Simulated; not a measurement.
# CH4FNOSi: trial inputs and their diagnosis

Aim: try 3 inputs for CH4FNOSi as typed, read how each ends, and find what has to change.

Method: the settings change from run to run; program: unnamed code, Gaussian basis.

**1. The molecule**

An earlier PBE0-D4 in a triple-zeta def2 set relaxation fixed the geometry.

SMILES `N=C(F)O[SiH3]`, 9 atoms, charge 0, spin multiplicity 1.

Atoms are counted from 1 here; the program's logs count them from 0.

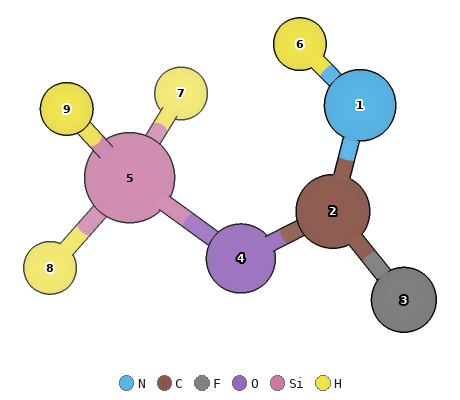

The structure; nitrogen blue, carbon brown, fluorine grey, oxygen purple, silicon pink, hydrogen yellow; atoms are numbered from 1 in the order of the file.

**2. Try 1**

File in.yaml:

```yaml
crystal:
  periodic: [false, false, false]
  atoms:
    - {symbol: N, position_ang: [1.645696, 0.938538, 0.192961]}
    - {symbol: C, position_ang: [1.378029, -0.267101, 0.000382]}
    - {symbol: F, position_ang: [2.362364, -1.137545, -0.107943]}
    - {symbol: O, position_ang: [0.226866, -0.916464, -0.129506]}
    - {symbol: Si, position_ang: [-1.279500, -0.187510, -0.070111]}
    - {symbol: H, position_ang: [0.821628, 1.525602, 0.262606]}
    - {symbol: H, position_ang: [-1.374699, 0.826091, -1.148140]}
    - {symbol: H, position_ang: [-2.236255, -1.292892, -0.267025]}
    - {symbol: H, position_ang: [-1.455528, 0.464982, 1.249674]}
basis:
  gaussian: {orbitals: aug-cc-pVTZ}
hamiltonian: {xc: {name: HF}}
correlation: {method: mp2, frozen_orbitals: {N: 9}}
```

Run with:

```sh
> dft run in.yaml --threads 2 --pin off --events-out ev --progress --plain --max-ram 4352MiB
```

Standard output:

```text
Functional definition: HF
  name "HF"
  cite "Fock, Z. Phys. 61, 126 (1930) doi:10.1007/BF01340294"
  parent pbe
  exchange = exact_x
  correlation = 0
Error: "frozen_orbitals" has no count for C
```

Wall time 0.1 s (2 threads of Intel Xeon Platinum 8488C, shared host).

**Diagnosis.** The program refused the input. Frozen orbitals are typed for one element alone, and the program wants a count for each. Cure: leave frozen_orbitals out, or give every element a count that its core really has.

**3. Try 2**

File in.yaml:

```yaml
crystal:
  periodic: [false, false, false]
  atoms:
    - {symbol: N, position_ang: [1.645696, 0.938538, 0.192961]}
    - {symbol: C, position_ang: [1.378029, -0.267101, 0.000382]}
    - {symbol: F, position_ang: [2.362364, -1.137545, -0.107943]}
    - {symbol: O, position_ang: [0.226866, -0.916464, -0.129506]}
    - {symbol: Si, position_ang: [-1.279500, -0.187510, -0.070111]}
    - {symbol: H, position_ang: [0.821628, 1.525602, 0.262606]}
    - {symbol: H, position_ang: [-1.374699, 0.826091, -1.148140]}
    - {symbol: H, position_ang: [-2.236255, -1.292892, -0.267025]}
    - {symbol: H, position_ang: [-1.455528, 0.464982, 1.249674]}
basis:
  gaussian: {orbitals: 6-31G, nuclear_model: gaussian}
magnetization: {spin_polarized: true, initial_magnetization: 6}
hamiltonian: {xc: {name: B3LYP}, dispersion: d3bjatm}
output: {forces: true}
```

Same command.

Standard output, cut to the lines that bear on the results:

```text
Functional definition: B3LYP
  name "B3LYP"
  cite "Stephens, Devlin, Chabalowski & Frisch, J. Phys. Chem. 98, 11623 (1994) doi:10.1021/j100096a001"
  cite "Becke, Phys. Rev. A 38, 3098 (1988) doi:10.1103/PhysRevA.38.3098"
  cite "Lee, Yang & Parr, Phys. Rev. B 37, 785 (1988) doi:10.1103/PhysRevB.37.785"
  cite "Vosko, Wilk & Nusair, Can. J. Phys. 58, 1200 (1980) doi:10.1139/p80-159"
[...]
677 factors; integrals over basis functions are off by at most 2.0e-4 eV
[...]
mean field -15208.57423079 eV, -558.9047942395 hartree, gradient 7.7e-7 eV, S^2 12.014050; 8 other end points of the search recorded, 0 dependent functions left out
[...]
reference -15208.57446582 eV, -558.9048028767 hartree; 27, 21 occupied and 30, 36 virtual orbitals, 677 factors
Total energy: -15208.87943727 eV, -558.9160103707 hartree
Atom 0 at     1.645696     0.938538     0.192961 Å, force     5.237690     7.845748     1.350998 eV/Å
Atom 1 at     1.378029    -0.267101     0.000382 Å, force     1.137470   -10.624784    -1.606284 eV/Å
Atom 2 at     2.362364    -1.137545    -0.107943 Å, force     3.706501    -2.273606    -0.254762 eV/Å
Atom 3 at     0.226866    -0.916464    -0.129506 Å, force     0.795241    -1.541554    -0.165818 eV/Å
Atom 4 at    -1.279500    -0.187510    -0.070111 Å, force    -5.137562     1.341994    -0.054150 eV/Å
Atom 5 at     0.821628     1.525602     0.262606 Å, force    -4.389898     4.650505     0.595751 eV/Å
Atom 6 at    -1.374699     0.826091    -1.148140 Å, force    -0.330239     0.765633    -1.877001 eV/Å
Atom 7 at    -2.236255    -1.292892    -0.267025 Å, force    -0.523553    -0.341879    -0.042244 eV/Å
Atom 8 at    -1.455528     0.464982     1.249674 Å, force    -0.495648     0.177943     2.053510 eV/Å
Dipole moment:     0.406813     0.195732     0.047136 e Å
```

Wall time 13 s (2 threads of Intel Xeon Platinum 8488C, shared host).

Diagnosis: The run converged, but a converged run isn't a right one. The spin is set far too high for this molecule. It asks for 6 unpaired electrons; the ground state has 0. Its energy belongs to an excited spin state, not the ground state. Cure: set initial_magnetization back to that of the ground state.

**4. Try 3**

File in.yaml:

```yaml
crystal:
  periodic: [false, false, false]
  atoms:
    - {symbol: N, position_ang: [1.645696, 0.938538, 0.192961]}
    - {symbol: C, position_ang: [1.378029, -0.267101, 0.000382]}
    - {symbol: F, position_ang: [2.362364, -1.137545, -0.107943]}
    - {symbol: O, position_ang: [0.226866, -0.916464, -0.129506]}
    - {symbol: Si, position_ang: [-1.279500, -0.187510, -0.070111]}
    - {symbol: H, position_ang: [0.821628, 1.525602, 0.262606]}
    - {symbol: H, position_ang: [-1.374699, 0.826091, -1.148140]}
    - {symbol: H, position_ang: [-2.236255, -1.292892, -0.267025]}
    - {symbol: H, position_ang: [-1.455528, 0.464982, 1.249674]}
basis:
  gaussian: {orbitals: def2-mTZVPP, fitting: {mean_field: cc-pVTZ-jkfit}, final_grid: {core_spheres: 20, valence_spheres: 16, degree: 47}, nuclear_model: gaussian}
magnetization: {spin_polarized: true, initial_magnetization: 8}
hamiltonian: {xc: {name: rPW86-PBE}}
output: {forces: true}
```

Launched as before.

Standard output, cut to the lines that bear on the results:

```text
Functional definition: rPW86-PBE
  name "rPW86-PBE"
  cite "Murray, Lee & Langreth, J. Chem. Theory Comput. 5, 2754 (2009) doi:10.1021/ct900365q"
  cite "Perdew, Burke & Ernzerhof, Phys. Rev. Lett. 77, 3865 (1996) doi:10.1103/PhysRevLett.77.3865"
  parent pbe
[...]
557 factors; integrals over basis functions are off by at most 2.4e-1 eV
[...]
mean field -15229.70061382 eV, -559.6811744961 hartree, gradient 8.2e-6 eV, S^2 20.010661; 10 other end points of the search recorded, 0 dependent functions left out
[...]
reference -15229.70073001 eV, -559.6811787661 hartree; 28, 20 occupied and 110, 118 virtual orbitals, 557 factors
Total energy: -15229.70073001 eV, -559.6811787661 hartree
Atom 0 at     1.645696     0.938538     0.192961 Å, force     3.908424     7.482708     1.255697 eV/Å
Atom 1 at     1.378029    -0.267101     0.000382 Å, force     0.466214   -10.393668    -1.596457 eV/Å
Atom 2 at     2.362364    -1.137545    -0.107943 Å, force     2.994322    -1.412415    -0.136954 eV/Å
Atom 3 at     0.226866    -0.916464    -0.129506 Å, force     1.010753    -0.346707     0.021915 eV/Å
Atom 4 at    -1.279500    -0.187510    -0.070111 Å, force    -1.403836    -0.588020    -0.128068 eV/Å
Atom 5 at     0.821628     1.525602     0.262606 Å, force    -3.456538     3.326117     0.421841 eV/Å
Atom 6 at    -1.374699     0.826091    -1.148140 Å, force    -0.376764     2.326856    -1.823160 eV/Å
Atom 7 at    -2.236255    -1.292892    -0.267025 Å, force    -2.610896    -2.024844    -0.359987 eV/Å
Atom 8 at    -1.455528     0.464982     1.249674 Å, force    -0.531678     1.629973     2.345173 eV/Å
Dipole moment:     0.557357     0.355969     0.074199 e Å
```

It took 25 s on 2 threads of Intel Xeon Platinum 8488C, shared host.

What is wrong: The run converged, but a converged run isn't a right one. The spin is set far too high for this molecule. It asks for 8 unpaired electrons; the ground state has 0. Its energy belongs to an excited spin state, not the ground state. Fix: set initial_magnetization back to that of the ground state.

**5. Summary**

```csv
try,level,ended,cause,time
1,MP2/aug-cc-pVTZ,refused,"frozen orbitals are typed for one element alone, and the program wants a count for each",0.1 s
2,B3LYP/6-31G,converged,the spin is set far too high for this molecule,13 s
3,rPW86-PBE/def2-mTZVPP,converged,the spin is set far too high for this molecule,25 s
```

1 refused, 2 converged. A refusal costs next to no computing time. The dangerous case is the input that converges on a wrong geometry, charge, spin, basis or grid: often only a look at the input shows it.
